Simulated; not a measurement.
# Be3Si: single points about a listed cell

Aim: see how energy, forces, stress and gap of Be3Si answer to swapped elements, distortions that keep the symmetry. Nothing is relaxed unless a step says so.

Program: an electronic-structure code. Level of theory: DFT PBEsol, scalar-relativistic, plane waves, PAW. These are calculated values, not measurements.

1 further run of the same task is left out (it didn't finish).

## Step 1: The starting structure

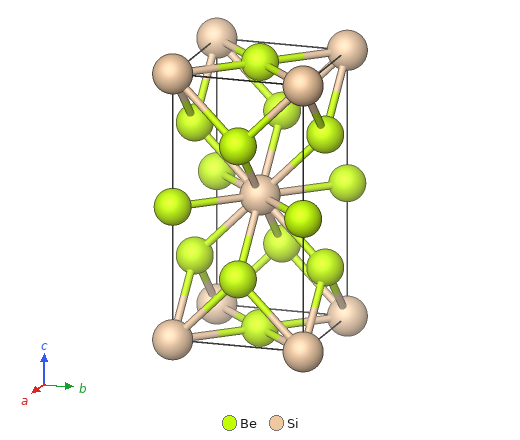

The starting structure, seen slightly off an axis (beryllium green, silicon light orange). Atoms on the faces are drawn again on the opposite ones. The cell drawn here is the conventional one.

Coordinates:

```xyz
4
Lattice="-1.7056 1.7056 3.4231 1.7056 -1.7056 3.4231 1.7056 1.7056 -3.4231" Properties=species:S:1:pos:R:3 pbc="T T T"
Be    0.0000    1.7056    1.7116
Be    1.7056    0.0000    1.7116
Be    0.0000    0.0000    3.4231
Si    0.0000    0.0000    0.0000
```

The structure comes from the Materials Project (structure only).

## Step 2: One element swapped: Si → C, first probe

What differs from the listed cell: C takes all sites of Si, and lengths are scaled by 0.947 as a first guess of the size; strain xx, yy, zz, yz, xz, xy = +0.0, +0.0, +0.0, +0.0, +0.0, +0.0 %.

Input file input.yaml:

```yaml
crystal:
  lattice:
    - [-1.6165103201, 1.6165103201, 3.2443950112]
    - [1.6165103201, -1.6165103201, 3.2443950112]
    - [1.6165103201, 1.6165103201, -3.2443950112]
  atoms:
    - { symbol: Be, position: [0.75, 0.25, 0.5] }
    - { symbol: Be, position: [0.25, 0.75, 0.5] }
    - { symbol: Be, position: [0.5, 0.5, 0.0] }
    - { symbol: C, position: [0.0, 0.0, 0.0] }
basis:
  ecutwfc: 420
kpoints:
  mp_grid: { grid: [8, 8, 8] }
hamiltonian:
  xc: pbesol
scf:
  occupations: { method: gaussian, width: 0.1 }
output:
  forces: true
  stress: true
  eigenvalues: true
```

Started as:

```console
$ dft run input.yaml --threads 1 --pin off --max-ram 1331MiB --backend cpu --events-out ev --progress --plain --runs-dir out
```

What it wrote, shortened:

```text
Warning: RAYON_NUM_THREADS=1 ignored (pool sized by the plan → 1); use --threads N
[...]
Pseudopotentials: kind: paw
Pseudopotential: Be, paw, valence charge 2, recommended cutoff 420 eV (normal), Be.paw
Pseudopotential: C, paw, valence charge 4, recommended cutoff 420 eV (normal), C.paw
Functional definition: PBEsol
[...]
Crystal: 4 atoms, lattice volume = 33.912 Å³
Basis set: ecut = 420 eV, 679 PW (Γ), exchange–correlation on 54×54×54 points (8 copies of the dense FFT grid, shifted against one another)
Bands: 9, of which v1, the nominal top of the filled ones, is band 5 counted from 1 (4 counted from 0)
Symmetry: 16 space group operations
Space group: I4/mmm (ITA 139), of the structure as read, at distance tolerance 3.2e-5 Å
k-points: 59 of 512
[...]
SCF iter   1: F=—  HF=-514.395888 eV  |F-HF|=—  |Δ(HF+E_count)|=         —  Δρ=4.95e-3  dr2=9.00e-3  ethr=1.77e-3  ⟨swp⟩=5.1  Hψ=3466  notcnv=0
[...]
SCF iter   6: F=-514.393046 eV  HF=-514.393046 eV  |F-HF|=2.76e-9  |Δ(HF+E_count)|=   9.70e-9  Δρ=2.76e-6  dr2=3.53e-9  ethr=4.69e-10  ⟨swp⟩=2.4  Hψ=1905  notcnv=0
[...]
SCF converged after 6 iterations
Free energy (F): -514.393046 eV
[...]
E sigma→0 (E₀):  -514.389434 eV
Entropy (-TS):   -0.007225 eV (-1.806 meV/atom)
Fermi energy:    8.189691 eV
[...]
--- Forces (eV/Å), atoms counted from 1 ---
  atom   1  Be     0.00000000    -0.00000000     0.00000000
  atom   2  Be     0.00000000     0.00000000     0.00000000
  atom   3  Be     0.00000000     0.00000000     0.00000000
  atom   4  C      0.00000000     0.00000000     0.00000000
[...]
--- Stress (GPa, compression-positive) ---
      -28.230045      -0.000000      -0.000000
       -0.000000     -28.230045      -0.000000
        0.000000       0.000000      -9.778552
  P = ⅓ Tr σ = -22.0795 GPa (-220.795 kbar)
--- Band table (eV; the first three rows and the last of 59) ---
  k-point 0: bands = ["-5.7650", "4.1386", "6.2783", "6.2783", "6.5086", "9.1466", "9.1466", "9.5963", "11.5401"]
[...]
```

It took 3 s on 1 thread of an x86-64 CPU, shared host; peak memory 0.32 GiB.

## Step 3: One element swapped: Si → C

input.yaml, as its differences from that of step 2:

```diff
@@ -13,3 +13,3 @@
 kpoints:
-  mp_grid: { grid: [8, 8, 8] }
+  mp_grid: { grid: [18, 18, 18] }
 hamiltonian:
```

Started as:

```console
$ dft run input.yaml --threads 1 --pin off --max-ram 1331MiB --backend cpu --events-out ev --progress --plain --runs-dir out
```

What it wrote, shortened:

```text
Warning: RAYON_NUM_THREADS=1 ignored (pool sized by the plan → 1); use --threads N
[...]
[... 4 set-up lines as earlier in the session ...]
[...]
Crystal: 4 atoms, lattice volume = 33.912 Å³
Basis set: ecut = 420 eV, 679 PW (Γ), exchange–correlation on 54×54×54 points (8 copies of the dense FFT grid, shifted against one another)
Bands: 9, of which v1, the nominal top of the filled ones, is band 5 counted from 1 (4 counted from 0)
[... 2 set-up lines as earlier in the session ...]
k-points: 480 of 5832
[...]
SCF iter   1: F=—  HF=-514.392684 eV  |F-HF|=—  |Δ(HF+E_count)|=         —  Δρ=4.90e-3  dr2=7.72e-3  ethr=1.77e-3  ⟨swp⟩=5.1  Hψ=28227  notcnv=0
[...]
SCF iter   6: F=-514.390216 eV  HF=-514.390216 eV  |F-HF|=2.98e-9  |Δ(HF+E_count)|=   1.18e-8  Δρ=2.84e-6  dr2=3.86e-9  ethr=5.48e-10  ⟨swp⟩=2.4  Hψ=15583  notcnv=0
[...]
SCF converged after 6 iterations
Free energy (F): -514.390216 eV
[...]
E sigma→0 (E₀):  -514.387486 eV
Entropy (-TS):   -0.005460 eV (-1.365 meV/atom)
Fermi energy:    8.208181 eV
[...]
--- Forces (eV/Å), atoms counted from 1 ---
  atom   1  Be    -0.00000000     0.00000000     0.00000000
  atom   2  Be     0.00000000    -0.00000000     0.00000000
  atom   3  Be     0.00000000     0.00000000    -0.00000000
  atom   4  C      0.00000000     0.00000000     0.00000000
[...]
--- Stress (GPa, compression-positive) ---
      -28.414653       0.000000       0.000000
        0.000000     -28.414653       0.000000
        0.000000       0.000000      -9.478080
  P = ⅓ Tr σ = -22.1025 GPa (-221.025 kbar)
--- Band table (eV; the first three rows and the last of 480) ---
  k-point 0: bands = ["-5.7627", "4.1427", "6.2803", "6.2803", "6.5115", "9.1481", "9.1481", "9.5970", "11.5388"]
[...]
```

It took 20 s on 1 thread of an x86-64 CPU, shared host; peak memory 0.45 GiB.

## Step 4: Substitution of an element, cell strained: Be → Ca, first probe

Against the listed cell: Ca takes all sites of Be, and lengths are scaled by 1.361 as a first guess of the size; strain xx, yy, zz, yz, xz, xy = -4.3, -4.3, +1.7, +0.0, +0.0, +0.0 %.

Input file input.yaml:

```yaml
crystal:
  lattice:
    - [-2.2205814024, 2.2205814024, 4.7363006109]
    - [2.2205814024, -2.2205814024, 4.7363006109]
    - [2.2205814024, 2.2205814024, -4.7363006109]
  atoms:
    - { symbol: Ca, position: [0.75, 0.25, 0.5] }
    - { symbol: Ca, position: [0.25, 0.75, 0.5] }
    - { symbol: Ca, position: [0.5, 0.5, 0.0] }
    - { symbol: Si, position: [0.0, 0.0, 0.0] }
basis:
  ecutwfc: 420
kpoints:
  mp_grid: { grid: [6, 6, 6] }
hamiltonian:
  xc: pbesol
scf:
  occupations: { method: gaussian, width: 0.1 }
output:
  forces: true
  stress: true
  eigenvalues: true
```

Started as:

```console
$ dft run input.yaml --threads 1 --pin off --max-ram 1331MiB --backend cpu --events-out ev --progress --plain --runs-dir out
```

What it wrote, shortened:

```text
[...]
SCF converged after 6 iterations
Free energy (F): -6002.722197 eV
[...]
E sigma→0 (E₀):  -6002.713870 eV
Entropy (-TS):   -0.016653 eV (-4.163 meV/atom)
Fermi energy:    8.851148 eV
[...]
--- Forces (eV/Å), atoms counted from 1 ---
  atom   1  Ca    -0.00000000     0.00000000     0.00000000
  atom   2  Ca     0.00000000     0.00000000     0.00000000
  atom   3  Ca    -0.00000000     0.00000000     0.00000000
  atom   4  Si    -0.00000000     0.00000000    -0.00000000
[...]
--- Stress (GPa, compression-positive) ---
        8.102295       0.000000      -0.000000
        0.000000       8.102295      -0.000000
        0.000000      -0.000000       2.648405
  P = ⅓ Tr σ = 6.2843 GPa (62.843 kbar)
--- Band table (eV; the first three rows and the last of 30) ---
  k-point 0: bands = ["-32.0509", "-31.8918", "-31.7255", "-13.4187", "-13.4187", "-13.4175", "-13.0255", "-12.9721", "-12.9721", "-12.7844", "-12.7844", "-12.7807", "1.0715", "7.1109", "7.1435", "8.0516", "8.0516", "9.5537", "9.5857", "9.9197", "10.7745"]
[...]
```

It took 6.8 s on 1 thread of an x86-64 CPU, shared host; peak memory 0.39 GiB.

## Step 5: Substitution of an element, cell strained: Be → Ca

input.yaml, as its differences from that of step 4:

```diff
@@ -13,3 +13,3 @@
 kpoints:
-  mp_grid: { grid: [6, 6, 6] }
+  mp_grid: { grid: [14, 14, 14] }
 hamiltonian:
@@ -22 +22,6 @@
   eigenvalues: true
+  populations: true
+  write_density: true
+  write_potential: true
+  elf: true
+  volumetric_format: npy
```

Started as:

```console
$ dft run input.yaml --threads 1 --pin off --max-ram 1331MiB --backend cpu --events-out ev --progress --plain --runs-dir out
```

What it wrote, shortened:

```text
Warning: RAYON_NUM_THREADS=1 ignored (pool sized by the plan → 1); use --threads N
[...]
[... 1 set-up line as earlier in the session ...]
Pseudopotential: Ca, paw, valence charge 10, recommended cutoff 420 eV (normal), Ca.paw
Pseudopotential: Si, paw, valence charge 4, recommended cutoff 420 eV (normal), Si.paw
[... 1 set-up line as earlier in the session ...]
[...]
Crystal: 4 atoms, lattice volume = 93.418 Å³
Basis set: ecut = 420 eV, 1863 PW (Γ), exchange–correlation on 80×80×80 points (8 copies of the dense FFT grid, shifted against one another)
Bands: 21, of which v1, the nominal top of the filled ones, is band 17 counted from 1 (16 counted from 0)
[... 1 set-up line as earlier in the session ...]
Space group: I4/mmm (ITA 139), of the structure as read, at distance tolerance 4.5e-5 Å
k-points: 244 of 2744
[...]
SCF iter   1: F=—  HF=-6002.737889 eV  |F-HF|=—  |Δ(HF+E_count)|=         —  Δρ=3.26e-3  dr2=1.04e-2  ethr=1.77e-3  ⟨swp⟩=7.2  Hψ=26622  notcnv=0
[...]
SCF converged after 6 iterations
Free energy (F): -6002.735121 eV
[...]
E sigma→0 (E₀):  -6002.730192 eV
Entropy (-TS):   -0.009859 eV (-2.465 meV/atom)
Fermi energy:    8.850275 eV
[...]
--- Forces (eV/Å), atoms counted from 1 ---
  atom   1  Ca     0.00000000     0.00000000     0.00000000
  atom   2  Ca     0.00000000    -0.00000000     0.00000000
  atom   3  Ca    -0.00000000     0.00000000     0.00000000
  atom   4  Si    -0.00000000     0.00000000     0.00000000
[...]
--- Stress (GPa, compression-positive) ---
        7.995321      -0.000000       0.000000
       -0.000000       7.995321       0.000000
        0.000000       0.000000       2.752457
  P = ⅓ Tr σ = 6.2477 GPa (62.477 kbar)
--- Band table (eV; the first three rows and the last of 244) ---
[... band rows left out ...]
[...]
--- Löwdin populations: 4 sites ---
  site symbol       q [e]
     0     Ca      8.7435
     1     Ca      8.7435
     2     Ca      8.9514
     3     Si      6.0044
  spilling = 0.045799 (of n_electrons = 34.000000)
```

It took 62 s on 1 thread of an x86-64 CPU, shared host; peak memory 0.62 GiB.

By site:

```
atom  Löwdin electrons
 Ca1              8.74
 Ca2              8.74
 Ca3              8.95
 Si4              6.00
```

The Löwdin counts miss 1.56 of the 34 electrons, which the atomic orbitals do not span, so they are no charges.

Axes a, b and c in the maps are those of this run's conventional cell (a, b, c = 4.441, 4.441, 9.473 Å).

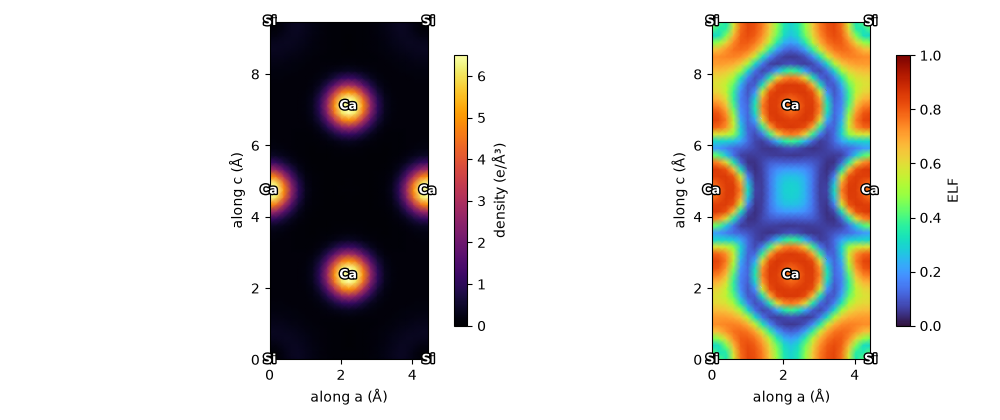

Density (left) and ELF (right) in a lattice plane of the grid's cell (edges 4.44 and 9.47 Å, at 0.000 of the third edge), which holds Ca and Si. Only atoms in the plane are labelled. Both are smooth fields of the valence electrons: close to the nuclei they are not physical.

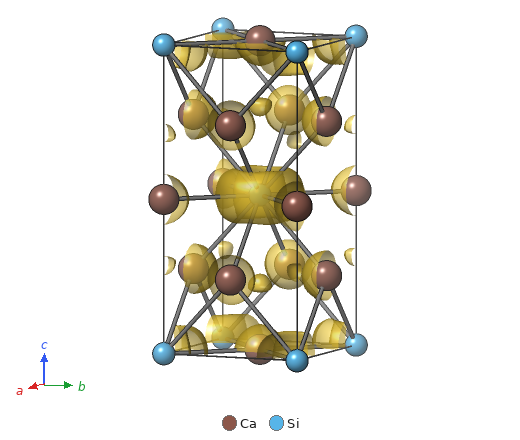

Surface of ELF = 0.78, drawn in one cell.

The highest ELF values outside the cores: 0.84 between the atoms, 2.0 Å from Ca; 0.84 on the Si–Ca line, 1.0 Å from Si.

(Part 1 of 2 ends here.)
